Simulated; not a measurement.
# Vibrational spectrum of crystalline Co

Cobalt (Co, space group P6₃/mmc, No. 194), a = 2.429 Å and c = 3.918 Å. The phonons were computed with LDA by linear response on a 4 × 4 × 4 mesh of wavevectors (a plane-wave cutoff of 420 eV and 24 × 24 × 16 k-points), at the computed lattice constants. The density of states beside it is slightly smoothed.

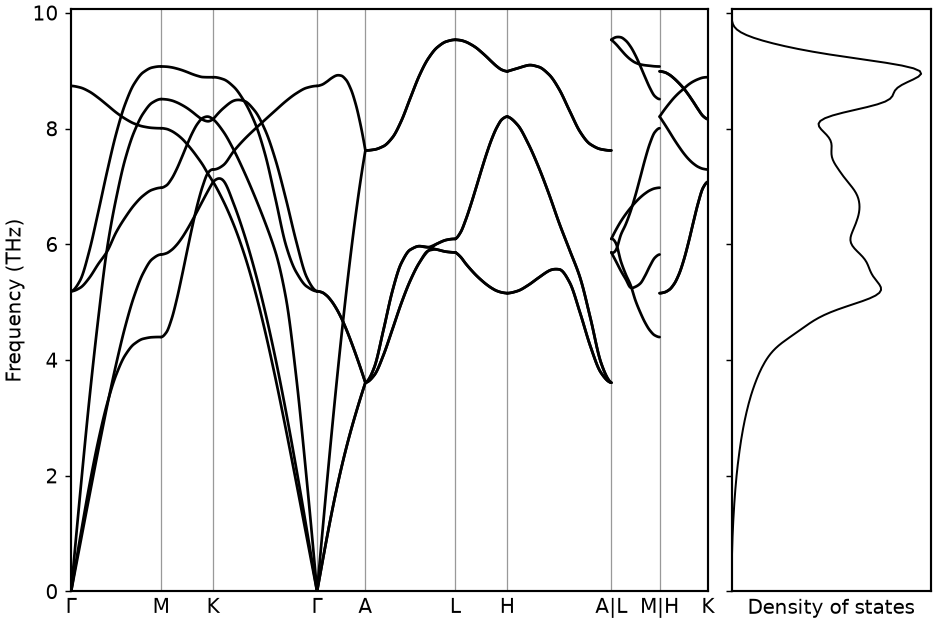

## Read from the plot

1. What do the slopes of the acoustic branches at Γ tell?
2. Which of the acoustic branches coincide along a line from Γ?
3. How many atoms does the primitive cell hold, judging by the number of branches?
4. What is the highest frequency on the path, in THz and in meV?

## Answers

1. Next to Γ, towards M, the slopes of the three acoustic branches are 3.4, 3.9 and 7.1 km/s; these are the speeds of sound in that direction.
2. Along Γ–A, for example, the two lowest branches coincide: they are the transverse acoustic pair, which reaches 3.61 THz at A.
3. Two: there are 6 branches, three for each atom.
4. 9.58 THz, which is 39.6 meV.

The run is spin-polarised and ferromagnetic; other magnetic orders weren't compared here.

Measured cost: 53 min on 4 threads of Arm Neoverse V2, shared host (DFPT phonons, LDA, spin-polarised, Co, 2 atoms, k-mesh 24×24×16, cutoff 420 eV, q-mesh 4×4×4).
